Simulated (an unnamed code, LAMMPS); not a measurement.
## Amorphous poly(propylene oxide) (as short chains C35O12H72) at 380 K (238 atoms): a reference run and its variants

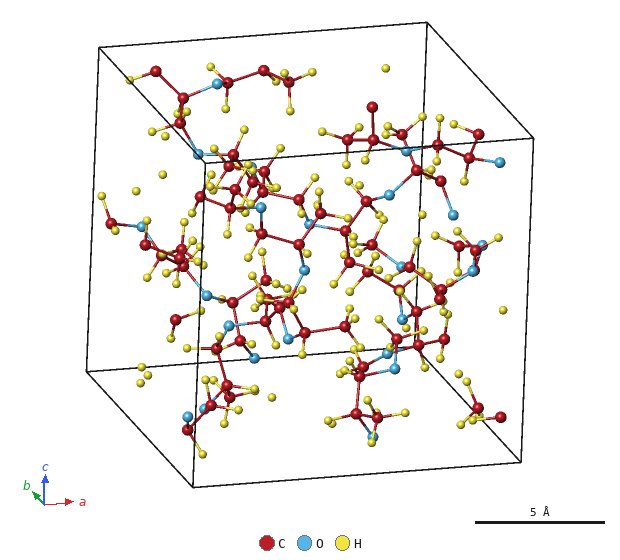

The cell (carbon red, oxygen blue, hydrogen yellow). Bonds to atoms that aren't drawn are left out. Some periodic images of atoms are drawn too.

Density of this cell: 0.936 g/cm³. The cell holds 238 atoms: 70 C, 24 O and 144 H. Its edges and angles: a = 13.445 Å, b = 13.445 Å, c = 13.445 Å, α = 90.0°, β = 90.0°, γ = 90.0°. 2 poly(propylene oxide) chains of 11 units with methyl end groups placed at random, at 0.936 g/cm³; overlaps pushed apart, then 20 ps at 800 K with MMFF94 bonds, angles, torsions, charges and radii (Halgren, J. Comput. Chem. 17, 490 (1996)) in harmonic and 12-6 forms. Snapshot after 30 ps at 380 K and fixed volume.

Geometry: as in the input.

Reference run: Kohn-Sham DFT, PBE+D3(BJ), PAW (set soft_2), plane waves (unnamed code), cutoff 750 eV, Γ point, fermi-dirac smearing of 0.025 eV.

```
r.m.s. force component                           : 0.9527 eV/Å
gap (highest filled to lowest empty level) : 4.37 eV
SCF cycles                                       : 10
time                                             : 30 s on 8 threads of Arm Neoverse V2, shared host
```

**Question.** The same geometry is run again with each of these changes. How far do the results move, and how long does each run take?
- support functions medium
- support functions low
- support functions high
- support functions medium, density matrix cut at 8 Å
- support functions medium, density matrix cut at 10 Å
- support functions medium, density matrix cut at 12 Å
- support functions medium, density matrix cut at 15 Å
- support functions medium, density matrix cut at 20 Å

Differences are against the run with plane waves at 750 eV (Kohn-Sham DFT, PBE+D3(BJ), PAW (set soft_2), plane waves), whose r.m.s. force component is 0.953 eV/Å. Energies are set beside the reference only for runs with its functional, potentials and electron count. Times are for 8 threads of Arm Neoverse V2, shared host.

| run | Δ force, r.m.s. (meV/Å) | share of r.m.s. force (%) | Δ energy (meV/atom) | Δ gap (eV) | cycles | time | host memory (GiB) |
| --- | --- | --- | --- | --- | --- | --- | --- |
| reference | - | - | - | - | 10 | 30 s | 7.2 |
| support functions medium | 0.461 | 0.0484 | -0.448 | -3.0e-4 | 13 | 1.9 min | 7.1 |
| support functions low | 0.509 | 0.0534 | -0.435 | -6.0e-4 | 12 | 60 s | 4.9 |
| support functions high | 0.372 | 0.0391 | -0.466 | 1.0e-4 | 17 | 5.3 min | 12 |
| support functions medium, density matrix cut at 8 Å | 0.483 | 0.0507 | -0.449 | - | 13 | 1.8 min | 6.9 |
| support functions medium, density matrix cut at 10 Å | 0.483 | 0.0507 | -0.449 | - | 13 | 1.8 min | 6.9 |
| support functions medium, density matrix cut at 12 Å | 0.483 | 0.0507 | -0.449 | - | 13 | 1.8 min | 6.9 |
| support functions medium, density matrix cut at 15 Å | 0.483 | 0.0507 | -0.449 | - | 13 | 1.8 min | 6.9 |
| support functions medium, density matrix cut at 20 Å | 0.483 | 0.0507 | -0.449 | - | 13 | 1.8 min | 6.9 |

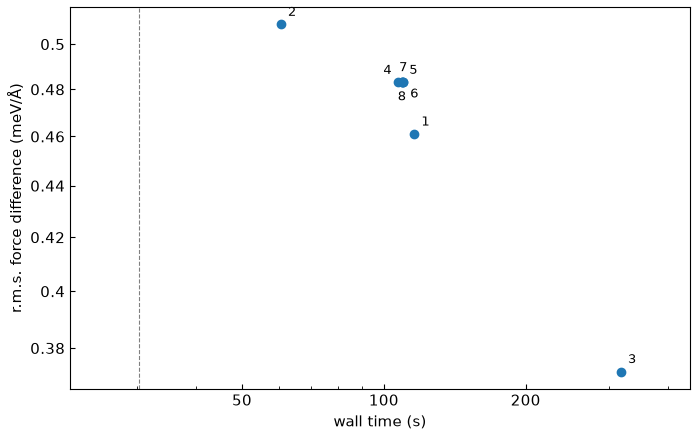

Force difference from the reference against wall time; the dashed line marks the reference's time. Points: 1 support functions medium; 2 support functions low; 3 support functions high; 4 support functions medium, density matrix cut at 8 Å; 5 support functions medium, density matrix cut at 10 Å; 6 support functions medium, density matrix cut at 12 Å; 7 support functions medium, density matrix cut at 15 Å; 8 support functions medium, density matrix cut at 20 Å.

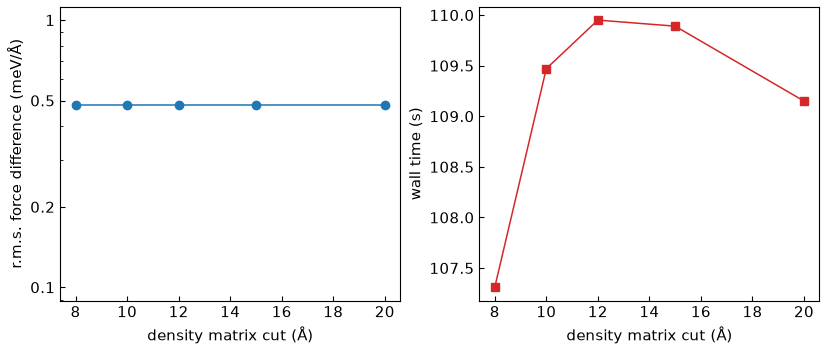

Force difference and time against the density matrix cut.

Among numerical settings the force difference runs from 0.37 meV/Å (support functions high) to 0.51 meV/Å (support functions low). At 238 atoms the fastest of the runs at a preset level, support functions low, takes 2.0 times the time of plane waves, in 12 SCF cycles against 10. Differences between support functions and plane waves include what basis error the plane-wave run still has. As the density matrix cut goes from 8 to 20 Å, the force difference goes from 0.48 to 0.48 meV/Å, and the time from 1.8 min to 1.8 min. 

[Logs are printed without paths, hosts, clocks, repeated set-up lines and the standing remarks that a program may print on its own settings, such as how far it seeks lower states.]

[Hosts, paths, dates, database ids (printed as entryN), source tags and the programs' standing remarks are cut or masked in the printed files.]

[The MMFF94 radii named for the starting cell were scaled by 0.96; in molecules described by MMFF94, hydrogen bound to N, O or S took a small fixed 12-6 site in their place.]
